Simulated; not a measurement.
Run report: BaS, single-point calculation

- system: BaS (Fm-3m, 2 atoms in the cell)
- method: DFT, PBE, plane waves, PAW, no spin polarisation

The structure derives from an entry of the Crystallography Open Database. The geometry comes from this level: r2SCAN (a point of a series of volumes). Figures and captions count atoms from 1; the log counts them from 0 in places.

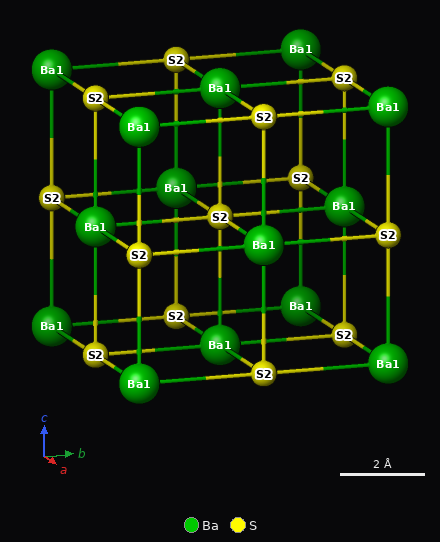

*The structure (ball-and-stick view of the cell 4 times as large as that of the calculation, set on its symmetry axes, seen slightly off an axis; atoms are numbered from 1 in the order of the input).*

Near neighbours in the crystal (not all of them lie inside the picture): Ba has 6 S at 3.17 Å; S has 6 Ba at 3.17 Å.

**Input**
```yaml
crystal:
  lattice:
    - [0.0, 3.1685004144, 3.1685004144]
    - [3.1685004144, 0.0, 3.1685004144]
    - [3.1685004144, 3.1685004144, 0.0]
  atoms:
    - { symbol: Ba, position: [0.0, 0.0, 0.0] }
    - { symbol: S, position: [0.5, 0.5, 0.5] }
kpoints:
  mp_grid: { grid: [4, 4, 4] }
hamiltonian:
  xc: pbe
scf:
  occupations: { method: fermi_dirac, width: 0.02 }
  n_extra_bands: 4
output:
  forces: true
  stress: true
  eigenvalues: true
basis:
  ecutwfc: 260
```

Machine: 2 threads of Intel Xeon @ 2.50GHz (Skylake/Cascade Lake), 189 GiB of memory available, shared host.

Launched with:
```bash
dft run input.yaml --threads 2 --pin off --max-ram 3686MiB --backend cpu --events-out ev --progress --plain --runs-dir out
```

**Log**
```
Warning: basis.ecutwfc = 260 eV is below the records' recommended 420 eV, and the density's cutoff is lower with it unless basis.ecutrho_ratio is high enough to keep the records' density cutoff: compare with a run at a higher cutoff
scf.n_extra_bands = 4 over 8 filled bands (N_el = 16.0): the run solves 12 bands
Engine: dft, x86_64-unknown-linux-gnu
Pseudopotentials: kind: paw
Pseudopotential: Ba, paw, valence charge 10, recommended cutoff 420 eV (normal), Ba.paw
Pseudopotential: S, paw, valence charge 6, recommended cutoff 420 eV (normal), S.paw
Functional definition: PBE
  parameter kappa = 0.804
  parameter beta = 0.06672455060314922
  exchange = pbe_x(kappa = kappa, mu = beta*pi^2/3)
  correlation = pbe_c(beta = beta)
Crystal: 2 atoms, lattice volume = 63.620 Å³
Basis set: ecut = 260 eV, 609 PW (Γ), exchange–correlation on 48×48×48 points (8 copies of the dense FFT grid, shifted against one another)
Bands: 12, of which v1, the nominal top of the filled ones, is band 8 counted from 1 (7 counted from 0)
Symmetry: 48 space group operations
Space group: Fm-3m (ITA 225), of the structure as read, at distance tolerance 4.0e-5 Å
k-points: 8 of 64
Non-local potential: Ba, projectors of the file, l = 0: 3, l = 1: 2, l = 2: 2, l = 3: 2
Non-local potential: S, projectors of the file, l = 0: 2, l = 1: 2, l = 2: 2
PAW form: soft (Blöchl's): semilocal exchange-correlation on the pseudo side does not see the compensation charge
PAW one-centre angular grid: Ba, 194 points (default); XC on 64 Gauss nodes
PAW one-centre angular grid: S, 110 points (default); XC on 64 Gauss nodes
Initial density: superposition of atomic densities (neutral atoms: chi_scale 0, normalization atom), corrected by the library's trained network
Initial wavefunctions: pseudopotential atomic-orbital guess
Functional: x = pbe(κ = 0.804, μ = 0.2195149727645171), c = pbe(β = 0.06672455060314922)
SCF iter   1: F=—  HF=-6855.732671 eV  |F-HF|=—  |Δ(HF+E_count)|=         —  Δρ=2.46e-3  dr2=1.13e-3  ethr=1.77e-3  ⟨swp⟩=8.2  Hψ=702  notcnv=0
preconditioner: auto → none  [insulator: Δε(μ)=2.143 eV  Ē_g=12.030 eV  σ=0.020 eV  W_gap=1.00  n_scr=14 (ndim 8)  ℏωp=17.4 eV  f_vac=0.000  D(μ)=0.00/eV (n_scr^D=0)  ε∞_Penn≈3.1]
SCF iter   2: F=—  HF=-6855.732900 eV  |F-HF|=—  |Δ(HF+E_count)|=   2.29e-4  Δρ=1.16e-3  dr2=1.30e-4  ethr=7.05e-6  ⟨swp⟩=2.0  Hψ=226  notcnv=0
SCF iter   3: F=—  HF=-6855.733198 eV  |F-HF|=—  |Δ(HF+E_count)|=   2.99e-4  Δρ=3.34e-4  dr2=1.25e-5  ethr=8.11e-7  ⟨swp⟩=2.1  Hψ=160  notcnv=0
SCF iter   4: F=—  HF=-6855.733211 eV  |F-HF|=—  |Δ(HF+E_count)|=   1.27e-5  Δρ=3.68e-5  dr2=9.50e-7  ethr=7.83e-8  ⟨swp⟩=3.0  Hψ=160  notcnv=0
SCF iter   5: F=—  HF=-6855.733211 eV  |F-HF|=—  |Δ(HF+E_count)|=   7.29e-9  Δρ=9.02e-6  dr2=1.01e-7  ethr=5.94e-9  ⟨swp⟩=2.0  Hψ=126  notcnv=0
SCF iter   6: F=-6855.733211 eV  HF=-6855.733211 eV  |F-HF|=1.53e-8  |Δ(HF+E_count)|=   1.68e-8  Δρ=4.20e-6  dr2=1.98e-8  ethr=6.25e-10  ⟨swp⟩=4.2  Hψ=313  notcnv=0
SCF 1 converged in 6 iterations: F = -6855.733211 eV  dr2 = 1.98e-8
  greatest PAW one-centre occupation: 0.957 electrons in one spin orbital (limit 2), on the Ba atom at site 0 (counted from 0), in its partial waves of l = 0
SCF converged after 6 iterations
Free energy (F): -6855.733211 eV
Harris-Foulkes:  -6855.733211 eV  (|F-HF|=1.53e-8)
Internal energy: -6855.733211 eV  (E = F + TS)
E sigma→0 (E₀):  -6855.733211 eV
Fermi energy:    7.111498 eV
--- Per-component energies (eV) ---
  E_band       = -46.818717
  E_kinetic    = 276.969504
  E_local      = -392.965395  (includes V_loc(G=0)·N_el)
  E_nonlocal   = 85.586037
  E_hartree    = 124.896669
  E_xc         = -266.886536
  E_vxc        = -225.262352  (∫ρ·V_xc dr)
  E_paw        = -5826.320428  (= ΣΔE_a)
  E_vpaw       = -40.938511  (= ΣTr[D̂ρ^β])
  E_aug_tail   = -0.000007  (compensation charges beyond the density's cutoff)
  E_ewald      = -857.013056
  E_smearing   = -0.000000  (= −TS)
  E_closure    = -0.000000  (closes the sum)
  Σ components = -6855.733211   (vs F -6855.733211, Δ=0.00e0)
--- Forces (eV/Å), atoms counted from 1 ---
  atom   1  Ba    -0.00000000     0.00000000     0.00000000
  atom   2  S      0.00000000    -0.00000000    -0.00000000
  max |Σ_I F_I| component: 3.55e-30 eV/Å
--- Stress (GPa, compression-positive) ---
        2.026636      -0.000000      -0.000000
       -0.000000       2.026636       0.000000
       -0.000000      -0.000000       2.026636
  P = ⅓ Tr σ = 2.0266 GPa (20.266 kbar)
--- Band table (eV; the first three rows and the last of 8) ---
  k-point 0: bands = ["-19.8528", "-4.9081", "-4.9081", "-4.9081", "-4.2858", "6.0273", "6.0273", "6.0273", "9.8417", "10.0000", "10.0000", "10.0000"]
  k-point 1: bands = ["-19.8264", "-5.7342", "-4.9276", "-4.9276", "-3.4142", "4.9055", "5.4220", "5.4220", "10.1762", "10.8682", "10.8682", "11.6433"]
  k-point 2: bands = ["-19.8018", "-6.1711", "-4.9481", "-4.9481", "-2.9257", "4.1221", "4.9700", "4.9700", "11.6573", "11.7463", "12.5335", "12.5335"]
  k-point 7: bands = ["-19.7863", "-5.5235", "-5.2824", "-5.2824", "-3.5783", "4.9329", "5.6185", "5.6185", "10.3508", "10.3508", "12.5273", "13.0691"]
```

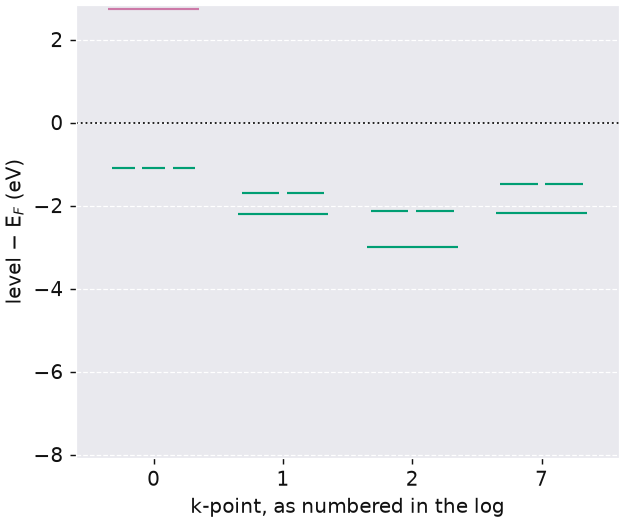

*Kohn–Sham levels near the Fermi level (dotted) at the few k-points that the log prints; levels within 0.02 eV of each other stand side by side.*

Among these points the highest filled and lowest empty levels are 3.81 eV apart; the gap on the full mesh, 2.17 eV, has an edge at a point that isn't printed.

**Key numbers**

- outcome: converged
- space group (tolerance 0.01 Å): Fm-3m (225)
- electrons treated: 16
- free energy: −6855.7332 eV
- Fermi energy: 7.111 eV
- gap on the k-point mesh: 2.17 eV
- pressure: 2.03 GPa
- largest force (length of the vector): under 0.001 eV/Å
- wall time: 1.3 s (CPU time 1.4 s)
- peak memory: 0.29 GiB

**Notes**

Warnings of the run: the cutoff is below the recommended one.
